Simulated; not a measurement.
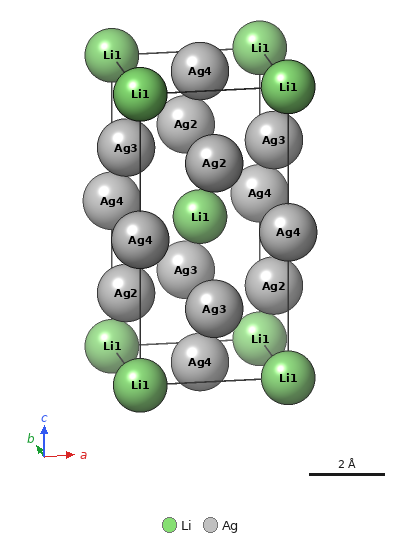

*The structure (spheres-only view of the cell 2 times as large as that of the calculation, set on its symmetry axes, seen slightly off an axis; atoms are numbered from 1 in the order of the input).*

Single-point calculation of LiAg3

LiAg3 (I4/mmm, 4 atoms in the cell), computed with DFT r2SCAN, scalar-relativistic, plane waves, PAW, no spin polarisation.

The structure derives from a Materials Project entry. Figures and captions count atoms from 1; the log counts them from 0 in places.

### The program's output
```
Engine: dft, aarch64-unknown-linux-gnu
Pseudopotentials: kind: paw
Pseudopotential: Li, paw, valence charge 3, recommended cutoff 500 eV (meta_gga), Li.paw
Pseudopotential: Ag, paw, valence charge 19, recommended cutoff 500 eV (meta_gga), Ag.paw
Functional definition: r2SCAN
  parameter k0 = 0.174
  parameter k1 = 0.065
  parameter a1 = 4.9479
  exchange = r2scan_x(k0 = k0, k1 = k1, a1 = a1)
  correlation = r2scan_c
Crystal: 4 atoms, lattice volume = 66.233 Å³
Basis set: ecut = 500 eV, 1679 PW (Γ), exchange–correlation on 160×160×160 points (64 copies of the dense FFT grid, shifted against one another)
Bands: 36, of which v1, the nominal top of the filled ones, is band 30 counted from 1 (29 counted from 0)
Symmetry: 16 space group operations
Space group: I4/mmm (ITA 139), of the structure as read, at distance tolerance 4.0e-5 Å
k-points: 30 of 216
Non-local potential: Li, projectors of the file, l = 0: 3, l = 1: 2, l = 2: 1
Non-local potential: Ag, projectors of the file, l = 0: 3, l = 1: 2, l = 2: 2, l = 3: 1
PAW form: soft (Blöchl's): semilocal exchange-correlation on the pseudo side does not see the compensation charge
PAW frozen core: Ag, regenerated for the run's functional (the file was generated under x = pbe(κ = 0.804, μ = 0.2195149727645171), c = pbe(β = 0.06672455060314922))
PAW one-centre angular grid: Li, 302 points (default); XC on 327 of its mesh's 2665 points in the sphere
PAW one-centre angular grid: Ag, 590 points (default); XC on 160 Gauss nodes
Initial density: superposition of atomic densities (neutral atoms: chi_scale 0, normalization atom), corrected by the library's trained network
Initial wavefunctions: pseudopotential atomic-orbital guess
Functional: x = r2scan, c = r2scan; τ floored in thin density (d = 2e-4 eV/Å³)
SCF iter   1: F=—  HF=-23017.448962 eV  |F-HF|=—  |Δ(HF+E_count)|=         —  Δρ=9.59e-3  dr2=6.16e-2  dr2_τ=2.60e-3  ethr=1.77e-3  ⟨swp⟩=5.8  Hψ=3622  notcnv=0  defer=3
preconditioner: auto → Kerker (q_TF=auto, 2.684 Å⁻¹)  [metal: Δε(μ)=0.063 eV  Ē_g=10.293 eV  σ=0.100 eV  W_gap=0.32  n_scr=14 (ndim 8)  ℏωp=26.6 eV  f_vac=0.000  D(μ)=0.90/eV (n_scr^D=2)]
SCF iter   2: F=—  HF=-23017.460696 eV  |F-HF|=—  |Δ(HF+E_count)|=   1.17e-2  Δρ=4.76e-3  dr2=1.43e-2  dr2_τ=1.25e-3  ethr=1.03e-4  ⟨swp⟩=2.0  Hψ=2001  notcnv=0  defer=39
SCF iter   3: F=—  HF=-23017.459506 eV  |F-HF|=—  |Δ(HF+E_count)|=   1.19e-3  Δρ=1.68e-3  dr2=2.88e-3  dr2_τ=6.94e-5  ethr=2.39e-5  ⟨swp⟩=1.3  Hψ=1055  notcnv=0  defer=39
SCF iter   4: F=—  HF=-23017.459234 eV  |F-HF|=—  |Δ(HF+E_count)|=   2.72e-4  Δρ=6.32e-4  dr2=3.19e-4  dr2_τ=9.88e-6  ethr=4.79e-6  ⟨swp⟩=2.0  Hψ=1498  notcnv=0  defer=39
SCF iter   5: F=—  HF=-23017.459243 eV  |F-HF|=—  |Δ(HF+E_count)|=   8.77e-6  Δρ=1.91e-4  dr2=5.27e-5  dr2_τ=1.51e-6  ethr=5.32e-7  ⟨swp⟩=2.2  Hψ=1668  notcnv=0  defer=39
SCF iter   6: F=—  HF=-23017.459240 eV  |F-HF|=—  |Δ(HF+E_count)|=   3.50e-6  Δρ=7.34e-5  dr2=1.65e-6  dr2_τ=1.18e-7  ethr=8.78e-8  ⟨swp⟩=2.0  Hψ=1573  notcnv=0  defer=39
SCF iter   7: F=—  HF=-23017.459242 eV  |F-HF|=—  |Δ(HF+E_count)|=   2.84e-6  Δρ=2.53e-5  dr2=4.93e-7  dr2_τ=2.62e-8  ethr=2.75e-9  ⟨swp⟩=2.2  Hψ=1656  notcnv=0  defer=39
SCF iter   8: F=-23017.459243 eV  HF=-23017.459243 eV  |F-HF|=7.45e-9  |Δ(HF+E_count)|=   4.85e-7  Δρ=5.92e-6  dr2=2.98e-8  dr2_τ=8.47e-10  ethr=1.67e-10  ⟨swp⟩=6.9  Hψ=4786  notcnv=0
SCF 1 converged in 8 iterations: F = -23017.459243 eV  dr2 = 2.98e-8
  greatest PAW one-centre occupation: 1.000 electrons in one spin orbital (limit 2), on the Ag atom at site 2 (counted from 0), in its partial waves of l = 1
```

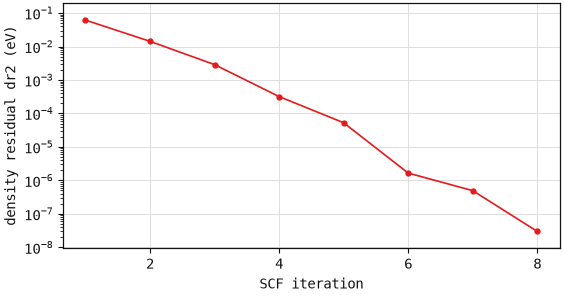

*Convergence of the self-consistent field: density residual dr2 against the SCF iteration.*

The residual falls at every step.

```
SCF converged after 8 iterations
Free energy (F): -23017.459243 eV
Harris-Foulkes:  -23017.459243 eV  (|F-HF|=7.45e-9)
Internal energy: -23017.454673 eV  (E = F + TS)
E sigma→0 (E₀):  -23017.456958 eV
Entropy (-TS):   -0.004570 eV (-1.142 meV/atom)
Fermi energy:    13.832560 eV
--- Per-component energies (eV) ---
  E_band       = -1021.767564
  E_kinetic    = 1606.500897
  E_local      = -7947.117369  (includes V_loc(G=0)·N_el)
  E_nonlocal   = 208.806703
  E_hartree    = 3576.645305
  E_xc         = -546.167929
  E_vxc        = -805.410666  (∫ρ·V_xc dr)
  E_paw        = -11787.868181  (= ΣΔE_a)
  E_vpaw       = -1296.401019  (= ΣTr[D̂ρ^β])
  E_aug_tail   = 0.000094  (compensation charges beyond the density's cutoff)
  E_vtau       = 58.561592  (kinetic-family band-sum trace: ∫τ·v_τ [+ j·A + Jᵃ·Aᵃ] dr)
  E_ewald      = -8126.726261
  E_core_change = -1.527932  (= ΣΔE_core)
  E_smearing   = -0.004570  (= −TS)
  E_closure    = 0.000000  (closes the sum)
  Σ components = -23017.459243   (vs F -23017.459243, Δ=0.00e0)
--- Forces (eV/Å), atoms counted from 1 ---
  atom   1  Li     0.00000000     0.00000000    -0.00000000
  atom   2  Ag    -0.00000000     0.00000000    -0.00000000
  atom   3  Ag     0.00000000     0.00000000     0.00000000
  atom   4  Ag     0.00000000     0.00000000    -0.00000000
  max |Σ_I F_I| component: 6.59e-17 eV/Å
--- Stress (GPa, compression-positive) ---
       -0.008723      -0.000000      -0.000000
       -0.000000      -0.008723       0.000000
       -0.000000       0.000000       0.393726
  P = ⅓ Tr σ = 0.1254 GPa (1.254 kbar)
--- Band table (eV; the first three rows and the last of 30) ---
  k-point 0: bands = ["-80.9013", "-80.8789", "-80.8705", "-43.5624", "-43.5286", "-43.5286", "-43.5174", "-43.5174", "-43.4854", "-43.4336", "-43.4288", "-43.4288", "-33.8394", "6.5248", "7.5885", "7.6003", "7.7367", "8.3984", "8.3984", "8.5400", "8.5400", "8.7082", "9.4413", "9.7534", "9.7704", "10.1483", "10.1483", "10.2028", "10.8325", "15.6333", "19.4337", "19.4337", "19.8583", "19.8583", "20.2159", "21.0357"]
  k-point 1: bands = ["-80.8999", "-80.8786", "-80.8723", "-43.5640", "-43.5312", "-43.5239", "-43.5182", "-43.5039", "-43.4729", "-43.4536", "-43.4369", "-43.4279", "-33.8393", "7.0237", "7.7710", "7.8736", "8.0057", "8.2128", "8.4527", "8.5597", "8.5753", "8.9163", "9.5151", "9.6183", "9.6665", "9.7611", "9.9048", "9.9849", "10.5865", "16.6470", "17.2501", "17.4215", "17.9951", "19.0527", "21.1022", "21.7543"]
  k-point 2: bands = ["-80.8970", "-80.8779", "-80.8758", "-43.5704", "-43.5493", "-43.5244", "-43.5072", "-43.4986", "-43.4558", "-43.4541", "-43.4474", "-43.4277", "-33.8390", "7.5702", "8.0227", "8.0306", "8.3358", "8.3624", "8.6052", "8.6666", "8.7641", "8.9622", "9.3513", "9.5161", "9.5969", "9.7124", "9.7657", "10.3606", "10.4932", "14.7608", "14.7926", "16.7678", "17.1340", "18.9602", "19.3912", "22.3622"]
  k-point 29: bands = ["-80.8957", "-80.8846", "-80.8706", "-43.5583", "-43.5583", "-43.5035", "-43.4938", "-43.4845", "-43.4794", "-43.4794", "-43.4371", "-43.4371", "-33.8392", "7.2429", "7.5679", "7.6594", "7.6594", "7.8081", "7.9014", "8.9877", "9.1707", "9.6025", "9.6025", "9.8704", "10.1543", "10.4085", "10.4085", "10.4627", "10.5597", "10.8315", "15.6634", "15.6634", "20.1329", "22.0509", "24.1294", "24.8141"]
```

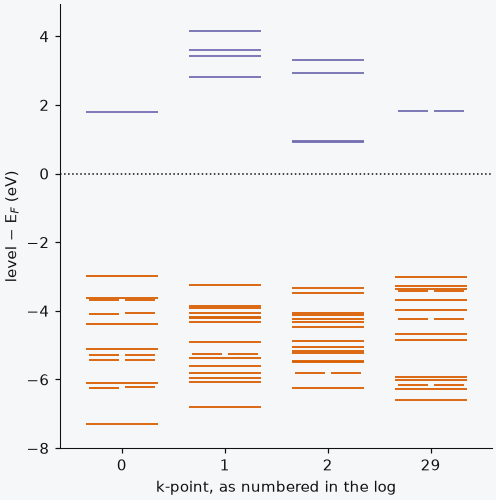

*Kohn–Sham levels near the Fermi level (dotted) at the few k-points that the log prints; levels within 0.02 eV of each other stand side by side.*

The system is metallic on the full mesh.

This output came from the following input.

### Input
```yaml
crystal:
  lattice:
    - [-2.02191782, 2.02191782, 4.05030663]
    - [2.02191782, -2.02191782, 4.05030663]
    - [2.02191782, 2.02191782, -4.05030663]
  atoms:
    - { symbol: Li, position: [0.0, 0.0, 0.0] }
    - { symbol: Ag, position: [0.75, 0.25, 0.5] }
    - { symbol: Ag, position: [0.25, 0.75, 0.5] }
    - { symbol: Ag, position: [0.5, 0.5, 0.0] }
basis:
  ecutwfc: 500
kpoints:
  mp_grid: { grid: [6, 6, 6] }
hamiltonian:
  xc: r2scan
scf:
  occupations: { method: gaussian, width: 0.1 }
output:
  forces: true
  stress: true
  eigenvalues: true
```

Launch command:
```bash
dft run input.yaml --threads 2 --pin off --max-ram 5120MiB --backend cpu --events-out ev --progress --plain --runs-dir out
```

### Key numbers

```json
{"quantity": "outcome", "value": "converged"}
{"quantity": "space group (tolerance 0.01 Å)", "value": "I4/mmm (139)"}
{"quantity": "electrons treated", "value": "60"}
{"quantity": "free energy", "value": "−23017.4592 eV"}
{"quantity": "Fermi energy", "value": "13.833 eV"}
{"quantity": "gap on the k-point mesh", "value": "none (metallic)"}
{"quantity": "pressure", "value": "0.13 GPa"}
{"quantity": "largest force (length of the vector)", "value": "under 0.001 eV/Å"}
{"quantity": "hardware", "value": "2 threads of Arm Neoverse V2, 24 GiB of memory available, shared host"}
{"quantity": "wall time", "value": "5.2 s (CPU time 9.7 s)"}
{"quantity": "peak memory", "value": "0.66 GiB"}
```
